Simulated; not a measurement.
# Atoms in CuAu₃

CuAu₃ (space group Pm3̄m, No. 221), with a = 3.964 Å. Cell and atoms were relaxed with PBEsol.

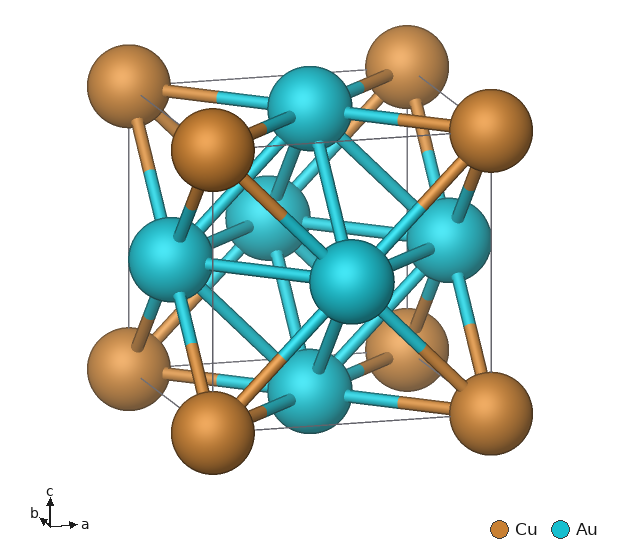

Thin lines mark the conventional cell.

Around each Cu lie twelve Au, at the corners of a regular cuboctahedron, 2.80 Å away. Around each Au lie eight Au and four Cu, at the corners of a regular cuboctahedron, 2.80 Å away.

With 1 formula unit in a cell of 62.3 Å³ the density is 17.44 g/cm³.

Measured cost: 1.9 min on 4 threads of Arm Neoverse V1, shared host (cell relaxation, PBEsol, spin-orbit, CuAu3, 4 atoms, k-mesh 10×10×10, cutoff 420 eV).
